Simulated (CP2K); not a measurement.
# PBE0/TZV2P-MOLOPT-PBE0-GTH (core potential) run of C2H2F2 (vinylidene fluoride)

What is the energy change on altering one bond length of C2H2F2 (vinylidene fluoride) at PBE0/TZV2P-MOLOPT-PBE0-GTH (core potential)? 

Program for the calculation: CP2K 2026.2.

1 further run of the same task is left out (set aside as unsound or not needed).

**The experiment to reproduce.**

From NIST CCCBDB, for the gas: dipole moment 1.38 D.

The results are compared with them further down.

### 1 The structure to begin with

C2H2F2: 6 atoms, total charge 0, spin state singlet. As SMILES, `C=C(F)F`. The shape is that of a PBE0-D4/def2-TZVP optimisation.

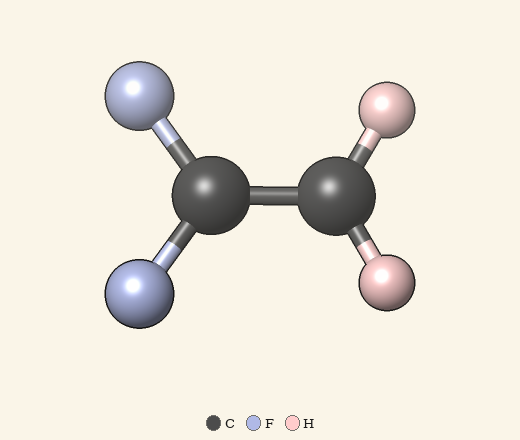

Viewed from a chosen angle; carbon dark grey, fluorine light blue, hydrogen pink.

### 2 The energy at PBE0/TZV2P-MOLOPT-PBE0-GTH (core potential)

molecule.xyz

```xyz
6

C     -0.115900     0.471000    -0.544400
C      0.105000    -0.394600     0.420100
F     -0.454900    -0.363600     1.607600
F      0.919200    -1.422100     0.343000
H      0.394200     0.360600    -1.488400
H     -0.805600     1.284800    -0.384200
```

run.inp

```
&global
 project_name run
 run_type ENERGY
 print_level MEDIUM
&end global

&force_eval
 method QUICKSTEP
 &dft
  basis_set_file_name BASIS_MOLOPT_UZH
  basis_set_file_name BASIS_ADMM_UZH
  potential_file_name POTENTIAL_UZH
  &qs
   method GPW
   eps_default 1.0E-10
  &end qs
  ! plane-wave cutoff in Ry
  &mgrid
   cutoff 400
   rel_cutoff 50
   ngrids 4
  &end mgrid
  ! cluster boundary conditions
  &poisson
   periodic NONE
   poisson_solver MULTIPOLE
  &end poisson
  ! SCF settings
  &scf
   scf_guess ATOMIC
   eps_scf 1.0E-06
   max_scf 150
   added_mos 3
   &diagonalization
    algorithm STANDARD
   &end diagonalization
   &mixing
    method DIRECT_P_MIXING
    alpha 0.4
   &end mixing
  &end scf
  &xc
   &xc_functional
    &pbe
     scale_x 0.75
     scale_c 1.0
    &end pbe
   &end xc_functional
   ! exact exchange
   &hf
    fraction 0.25
    &screening
     eps_schwarz 1.0E-09
    &end screening
    &memory
     max_memory 1050
    &end memory
   &end hf
  &end xc
  &auxiliary_density_matrix_method
   admm_type ADMMS
   exch_correction_func PBEX
  &end auxiliary_density_matrix_method
  ! extra output
  &print
   &moments
    periodic F
    reference COM
    max_moment 1
   &end moments
   &mo ON
    energies T
    occupation_numbers T
    ndigits 6
    &each
     qs_scf 0
    &end each
    add_last NUMERIC
   &end mo
   &hirshfeld OFF
   &end hirshfeld
  &end print
 &end dft
 ! atoms, cell and kinds
 &subsys
  ! vacuum box
  &cell
   abc 8.7 9.7 10.1
   periodic NONE
  &end cell
  &topology
   coord_file_name molecule.xyz
   coord_file_format XYZ
   &center_coordinates
   &end center_coordinates
  &end topology
  &kind C
   basis_set ORB TZV2P-MOLOPT-PBE0-GTH-q4
   basis_set AUX_FIT admm-tzp-q4
   potential GTH-PBE0-q4
  &end kind
  &kind F
   basis_set ORB TZV2P-MOLOPT-PBE0-GTH-q7
   basis_set AUX_FIT admm-tzp-q7
   potential GTH-PBE0-q7
  &end kind
  &kind H
   basis_set ORB TZV2P-MOLOPT-PBE0-GTH-q1
   basis_set AUX_FIT admm-tzp-q1
   potential GTH-PBE0-q1
  &end kind
 &end subsys
&end force_eval
```

On the command line:

```sh
$ OMP_NUM_THREADS=1 cp2k.psmp run.inp > run.out
```

Output:

```text
CP2K| version string:                                       CP2K version 2026.2
[...]
 GLOBAL| Method name                                                        CP2K
[...]
 GLOBAL| Run type                                                         ENERGY
[...]
 DFT| Spin restricted Kohn-Sham (RKS) calculation                            RKS
 DFT| Multiplicity                                                             1
[...]
 DFT| Charge                                                                   0
[...]
 FUNCTIONAL| PBE:
 QS| Method:                                                                 GPW
[...]
 QS| Density cutoff [a.u.]:                                                200.0
[...]
 QS| Relative density cutoff [a.u.]:                                        25.0
[...]
                             - Atoms:                                          6
[...]
                             - Spherical basis functions:                    144
[...]
 Number of electrons:                                                         24
[...]
     1 P_Mix/Diag. 0.40E+00    2.8     1.96854253       -58.2630063895 -5.83E+01
[...]
    16 DIIS/Diag.  0.69E-06    1.9     0.00000066       -60.9292735811 -8.86E-12
  *** SCF run converged in    16 steps ***
[...]
  Overlap energy of the core charge distribution:               0.00000252151180
  Self energy of the core charge distribution:               -160.54178000889041
  Core Hamiltonian energy:                                     45.62622001036388
  Hartree energy:                                              67.42044971526241
  Exchange-correlation energy:                                -10.32536996855295
  Hartree-Fock Exchange energy:                                -3.10879585079156
  Total energy:                                               -60.92927358109684
[...]
                     Mulliken Population Analysis
 #  Atom  Element  Kind  Atomic population                           Net charge
       1     C        1          4.155251                             -0.155251
       2     C        1          3.574714                              0.425286
       3     F        2          7.214051                             -0.214051
       4     F        2          7.214213                             -0.214213
       5     H        3          0.920930                              0.079070
       6     H        3          0.920840                              0.079160
 # Total charge                             24.000000                 -0.000000
[...]
  Dipole moment [Debye]
    X= -0.2007545E+00 Y=  0.7834773E+00 Z= -0.8740272E+00  Total=      1.1908243
 ENERGY| Total FORCE_EVAL ( QS ) energy [hartree]            -60.929273581096844
[...]
```

Wall time 33 s (1 thread of Arm Neoverse V1, shared host); peak memory 0.82 GiB.

### 3 The distorted shape

qs.inp

```
&FORCE_EVAL
  METHOD QS
  &DFT
    BASIS_SET_FILE_NAME BASIS_MOLOPT_UZH
    BASIS_SET_FILE_NAME BASIS_ADMM_UZH
    POTENTIAL_FILE_NAME POTENTIAL_UZH
    &QS
      METHOD GPW
      EPS_DEFAULT 1.0E-10
    &END QS
    &MGRID
      CUTOFF 400
      REL_CUTOFF 50
      NGRIDS 4
    &END MGRID
    # isolated system
    &POISSON
      PERIODIC NONE
      POISSON_SOLVER MULTIPOLE
    &END POISSON
    # self-consistent field
    &SCF
      SCF_GUESS ATOMIC
      EPS_SCF 1.0E-06
      MAX_SCF 100
      ADDED_MOS 10
      &DIAGONALIZATION
        ALGORITHM STANDARD
      &END DIAGONALIZATION
      &MIXING
        METHOD DIRECT_P_MIXING
        ALPHA 0.4
      &END MIXING
    &END SCF
    # exchange and correlation
    &XC
      &XC_FUNCTIONAL
        &PBE
          SCALE_X 0.75
          SCALE_C 1.0
        &END PBE
      &END XC_FUNCTIONAL
      &HF
        FRACTION 0.25
        &SCREENING
          EPS_SCHWARZ 1.0E-09
        &END SCREENING
        &MEMORY
          MAX_MEMORY 1050
        &END MEMORY
      &END HF
    &END XC
    &AUXILIARY_DENSITY_MATRIX_METHOD
      ADMM_TYPE ADMMS
      EXCH_CORRECTION_FUNC PBEX
    &END AUXILIARY_DENSITY_MATRIX_METHOD
    &PRINT
      &MOMENTS
        PERIODIC F
        REFERENCE COM
        MAX_MOMENT 1
      &END MOMENTS
      &MO ON
        ENERGIES T
        OCCUPATION_NUMBERS T
        NDIGITS 6
        &EACH
          QS_SCF 0
        &END EACH
        ADD_LAST NUMERIC
      &END MO
      &HIRSHFELD OFF
      &END HIRSHFELD
    &END PRINT
  &END DFT
  &SUBSYS
    # vacuum box
    &CELL
      ABC 8.7 9.7 10.5
      PERIODIC NONE
    &END CELL
    &COORD
      UNIT bohr
      C      0.0983867     0.8724866    -1.7019554
      C      0.5158272    -0.7632604     0.1206855
      F     -0.8596364    -0.6871044     3.0379237
      F      2.0544422    -2.7049540    -0.0250124
      H      1.0623360     0.6638608    -3.4858568
      H     -1.2049574     2.4103457    -1.3992213
    &END COORD
    &TOPOLOGY
      &CENTER_COORDINATES
      &END CENTER_COORDINATES
    &END TOPOLOGY
    &KIND C
      BASIS_SET ORB TZV2P-MOLOPT-PBE0-GTH-q4
      BASIS_SET AUX_FIT admm-tzp-q4
      POTENTIAL GTH-PBE0-q4
    &END KIND
    &KIND F
      BASIS_SET ORB TZV2P-MOLOPT-PBE0-GTH-q7
      BASIS_SET AUX_FIT admm-tzp-q7
      POTENTIAL GTH-PBE0-q7
    &END KIND
    &KIND H
      BASIS_SET ORB TZV2P-MOLOPT-PBE0-GTH-q1
      BASIS_SET AUX_FIT admm-tzp-q1
      POTENTIAL GTH-PBE0-q1
    &END KIND
  &END SUBSYS
&END FORCE_EVAL
&GLOBAL
  PROJECT_NAME qs
  RUN_TYPE ENERGY
  PRINT_LEVEL MEDIUM
&END GLOBAL
```

On the command line:

```sh
$ OMP_NUM_THREADS=1 cp2k.psmp qs.inp > qs.out
```

Output:

```text
CP2K| version string:                                       CP2K version 2026.2
[...]
 GLOBAL| Method name                                                        CP2K
[...]
 GLOBAL| Run type                                                         ENERGY
[...]
 DFT| Spin restricted Kohn-Sham (RKS) calculation                            RKS
 DFT| Multiplicity                                                             1
[...]
 DFT| Charge                                                                   0
[...]
 FUNCTIONAL| PBE:
 QS| Method:                                                                 GPW
[...]
 QS| Density cutoff [a.u.]:                                                200.0
[...]
 QS| Relative density cutoff [a.u.]:                                        25.0
[...]
                             - Atoms:                                          6
[...]
                             - Spherical basis functions:                    144
[...]
 Number of electrons:                                                         24
[...]
     1 P_Mix/Diag. 0.40E+00    2.7     2.08061111       -58.5201452324 -5.85E+01
[...]
    18 DIIS/Diag.  0.50E-06    1.8     0.00000036       -60.8706196930 -6.75E-13
  *** SCF run converged in    18 steps ***
[...]
  Overlap energy of the core charge distribution:               0.00000251522273
  Self energy of the core charge distribution:               -160.54178000889041
  Core Hamiltonian energy:                                     45.06727325476244
  Hartree energy:                                              67.87126318850247
  Exchange-correlation energy:                                -10.20580008055727
  Hartree-Fock Exchange energy:                                -3.06157856207215
  Total energy:                                               -60.87061969303221
[...]
                     Mulliken Population Analysis
 #  Atom  Element  Kind  Atomic population                           Net charge
       1     C        1          4.086268                             -0.086268
       2     C        1          3.580519                              0.419481
       3     F        2          7.380747                             -0.380747
       4     F        2          7.145788                             -0.145788
       5     H        3          0.905117                              0.094883
       6     H        3          0.901561                              0.098439
 # Total charge                             24.000000                 -0.000000
[...]
  Dipole moment [Debye]
    X=  0.5172580E+00 Y=  0.9599652E+00 Z= -0.2746289E+01  Total=      2.9548587
 ENERGY| Total FORCE_EVAL ( QS ) energy [hartree]            -60.870619693032211
[...]
```

It took 35 s on 1 thread of Arm Neoverse V1, shared host; peak memory 0.85 GiB.

### 4 Summary of results

At PBE0/TZV2P-MOLOPT-PBE0-GTH (core potential):

| quantity | value |
| --- | --- |
| first shape: total energy | -60.92927 Eh |
| first shape: dipole moment | 1.19 D |
| first shape: HOMO energy | -7.79 eV |
| first shape: LUMO energy | 0.52 eV |
| first shape: HOMO–LUMO gap | 8.31 eV |
| distorted shape: total energy | -60.87062 Eh |
| distorted shape: dipole moment | 2.95 D |
| distorted shape: HOMO energy | -8.65 eV |
| distorted shape: LUMO energy | -1.48 eV |
| distorted shape: HOMO–LUMO gap | 7.18 eV |
| energy change with the C2–F3 bond stretched from 1.313 to 1.707 Å | 1.596 eV |

With the C2–F3 bond stretched from 1.313 to 1.707 Å the energy rises by 1.60 eV (154 kJ/mol). Experiment gives 1.38 D for the dipole moment (NIST CCCBDB), so the computed value is 0.19 D (14 %) too low.
